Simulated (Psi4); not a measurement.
# M06-L/def2-SVP run of CBrF3 (SMILES FC(F)(F)Br)

Aim: the energy change on altering one bond length of CBrF3 at M06-L/def2-SVP, from 2 runs. 

The results are computed with Psi4 1.11.

3 further runs of the same task are left out: 3 that didn't finish.

**What was measured.**

NIST CCCBDB quotes, for the gas: dipole moment 0.64 D.

How close the calculation comes is told below.

## (1) Starting point

The species is CBrF3 (5 atoms), meant as a singlet with charge 0. SMILES: `FC(F)(F)Br`. The shape is that of a PBE0-D4/def2-TZVP optimisation.

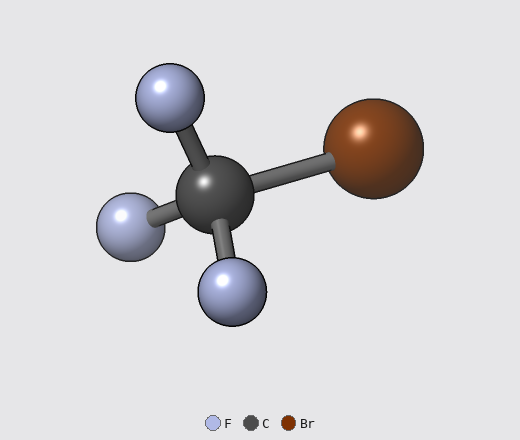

The structure, seen from a chosen angle (fluorine light blue, carbon dark grey, bromine brown).

## (2) Energy and gradient at M06-L/def2-SVP

File job.inp:

```
memory 2200 mb

molecule {
  0 1
  F      0.037000     0.053990     1.362470
  C      0.040800    -0.093400     0.049910
  F     -0.703820    -1.138350    -0.263400
  F      1.279480    -0.318030    -0.349770
  Br    -0.653460     1.495800    -0.799190
  symmetry c1
}

set reference rks
set puream true
set e_convergence 1e-09
set d_convergence 1e-08
set scf_type pk
set dft_radial_points 99
set dft_spherical_points 590

e_tot, wfn = gradient("m06-l/def2-SVP", return_wfn=True)
```

Started as:

```
$ psi4 -i job.inp -o job.out -n 1
```

job.out:

```text
[...]
  Running in c1 symmetry.
[...]
  Nuclear repulsion =  368.321308079113521
[...]
  Multiplicity = 1
[...]
  Nalpha       = 34
  Nbeta        = 34
[...]
    Number of basis functions: 88
[...]
   @RKS iter   1: -2910.71862939077164   -1.14184e+00   1.65563e-02 ADIIS/DIIS
[...]
   @RKS iter  11: -2911.07701095852508   -9.09495e-13   1.98728e-09 DIIS
[...]
    Orbital Energies [Eh]
    ---------------------
    Doubly Occupied:
       1A   -482.098227     2A    -62.378051     3A    -56.102689
       4A    -56.098086     5A    -56.098086     6A    -24.568458
       7A    -24.568389     8A    -24.568372     9A    -10.361118
      10A     -8.721962    11A     -6.501772    12A     -6.484763
      13A     -6.484763    14A     -2.572093    15A     -2.568261
      16A     -2.568261    17A     -2.555333    18A     -2.555333
      19A     -1.316285    20A     -1.226775    21A     -1.226767
      22A     -0.793689    23A     -0.670595    24A     -0.590071
      25A     -0.590069    26A     -0.548415    27A     -0.456646
      28A     -0.456640    29A     -0.422539    30A     -0.422538
      31A     -0.396685    32A     -0.369654    33A     -0.294932
      34A     -0.294931
[...]
  @RKS Final Energy: -2911.07701095852508
   => Energetics <=
    Nuclear Repulsion Energy =            368.3213080791135212
    One-Electron Energy =               -4783.7560344006196829
    Two-Electron Energy =                1632.4172101402034514
    DFT Exchange-Correlation Energy =    -128.0594947772227101
    Empirical Dispersion Energy =           0.0000000000000000
    VV10 Nonlocal Energy =                  0.0000000000000000
    Total Energy =                      -2911.0770109585250793
[...]
 Multipole Moments:
 ------------------------------------------------------------------------------------
     Multipole            Electronic (a.u.)      Nuclear  (a.u.)        Total (a.u.)
 ------------------------------------------------------------------------------------
 L = 1.  Multiply by 2.5417464519 to convert [e a0] to [Debye]
 Dipole X            :         -1.9728796            1.9269298           -0.0459498
 Dipole Y            :          4.5159422           -4.4108287            0.1051135
 Dipole Z            :         -2.4128499            2.3566745           -0.0561754
 Magnitude           :                                                    0.1277338
[...]
  -Total Gradient:
     Atom            X                  Y                   Z
    ------   -----------------  -----------------  -----------------
       1       -0.000198633105     0.000058415895    -0.002077339126
       2       -0.000564392176     0.001272000045    -0.000678084671
       3        0.000960776686     0.001760703758     0.000341654267
       4       -0.001955178449     0.000556194896     0.000477738436
       5        0.001702750570    -0.003890200108     0.002074840360
[...]
```

Wall time 16 s (1 thread of Intel Xeon 6975P-C (Granite Rapids), shared host); peak memory 0.99 GiB.

## (3) The distorted shape at the same level

File cbrf3.inp:

```
memory 2200 MB

molecule {
  0 1
  F      0.49210736     0.69449514     2.75233697
  C      0.49928832     0.41596840     0.27195805
  F     -1.33002704    -2.15116973    -0.49775386
  F      2.84005427    -0.00852078    -0.48332769
  Br    -0.81267294     3.41912116    -1.33260841
  units au
  symmetry c1
}

set {
  basis                def2-SVP
  puream               true
  e_convergence        1e-09
  d_convergence        1e-08
  scf_type             pk
  dft_radial_points    99
  dft_spherical_points 590
}

result, w = gradient('m06-l', return_wfn=True)
print_variables()
```

Started as:

```
$ psi4 -n 1 cbrf3.inp cbrf3.out
```

cbrf3.out (excerpt; [...] marks lines left out):

```text
[...]
  Running in c1 symmetry.
[...]
  Nuclear repulsion =  351.662603226244073
[...]
  Multiplicity = 1
[...]
  Nalpha       = 34
  Nbeta        = 34
[...]
    Number of basis functions: 88
[...]
   @RKS iter   1: -2910.64431776202127   -1.41135e+00   1.66905e-02 DIIS/ADIIS
[...]
   @RKS iter  12: -2911.02314742743283   -4.54747e-12   7.56696e-09 DIIS
[...]
  @RKS Final Energy: -2911.02314742743283
   => Energetics <=
    Nuclear Repulsion Energy =            351.6626032262440731
    One-Electron Energy =               -4750.3339514356830477
    Two-Electron Energy =                1615.5505379324963542
    DFT Exchange-Correlation Energy =    -127.9023371504898421
    Empirical Dispersion Energy =           0.0000000000000000
    VV10 Nonlocal Energy =                  0.0000000000000000
    Total Energy =                      -2911.0231474274328320
[...]
 Multipole Moments:
 ------------------------------------------------------------------------------------
     Multipole            Electronic (a.u.)      Nuclear  (a.u.)        Total (a.u.)
 ------------------------------------------------------------------------------------
 L = 1.  Multiply by 2.5417464519 to convert [e a0] to [Debye]
 Dipole X            :         -1.5506177            1.8146693            0.2640515
 Dipole Y            :          5.3148126           -4.5683673            0.7464452
 Dipole Z            :         -2.2800148            2.3094392            0.0294244
 Magnitude           :                                                    0.7923191
[...]
  -Total Gradient:
     Atom            X                  Y                   Z
    ------   -----------------  -----------------  -----------------
       1        0.007869695640     0.015697632547     0.021197156854
       2        0.019846277776     0.034690672637     0.006862746317
       3       -0.055701274369    -0.074514462486    -0.024231931039
       4        0.025289891742     0.010481504850    -0.002817745494
       5        0.002760225295     0.013608400778    -0.000955428249
[...]
```

Wall time 20 s (1 thread of Intel Xeon 6975P-C (Granite Rapids), shared host); peak memory 0.96 GiB.

## (4) Results

At M06-L/def2-SVP:

| quantity | value |
| --- | --- |
| first shape: total energy | -2911.07701 Eh |
| first shape: dipole moment | 0.32 D |
| first shape: HOMO energy | -8.03 eV |
| first shape: LUMO energy | -1.37 eV |
| first shape: HOMO–LUMO gap | 6.65 eV |
| first shape: largest force on an atom | 0.243 eV/Å |
| distorted shape: total energy | -2911.02315 Eh |
| distorted shape: dipole moment | 2.01 D |
| distorted shape: HOMO energy | -8.39 eV |
| distorted shape: LUMO energy | -2.91 eV |
| distorted shape: HOMO–LUMO gap | 5.48 eV |
| distorted shape: largest force on an atom | 4.944 eV/Å |
| energy change with the C2–F3 bond stretched from 1.321 to 1.717 Å | 1.466 eV |

**Reading.** With the C2–F3 bond stretched from 1.321 to 1.717 Å the energy rises by 1.47 eV (141 kJ/mol). The first shape isn't relaxed at this level, so the change isn't measured from a minimum. The measured dipole moment is 0.64 D (NIST CCCBDB); the computed value is 0.32 D (49 %) too low.
